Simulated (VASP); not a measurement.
# Electron bands of AgI, by element

AgI (space group P6₃mc, No. 186), a = 4.598 Å and c = 7.514 Å. An LDA calculation with spin–orbit coupling by VASP (a plane-wave cutoff of 350 eV and 6 × 6 × 4 k-points). The size of the dots shows how much of each state lies on each element, as shares of the weight projected on atoms.

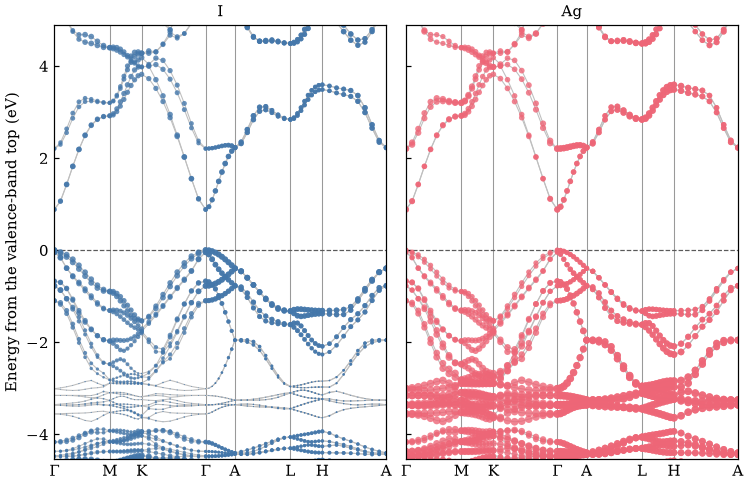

At the valence-band top, at Γ, 58 % of the weight lies on I and 42 % on Ag. At the conduction-band bottom, at Γ, 63 % of the weight lies on Ag and 37 % on I. Both band edges lie at Γ on this path. The smallest gap on the path, 0.88 eV, is a vertical one to within 0.01 eV. LDA as a rule gives too small a gap, so the measured one is probably larger.

The run (VASP, SCF and bands, LDA, spin-orbit, AgI, 4 atoms, k-mesh 6×6×4, cutoff 350 eV) took 77 s on 8 MPI ranks of Intel Xeon 6975P-C (Granite Rapids), shared host.
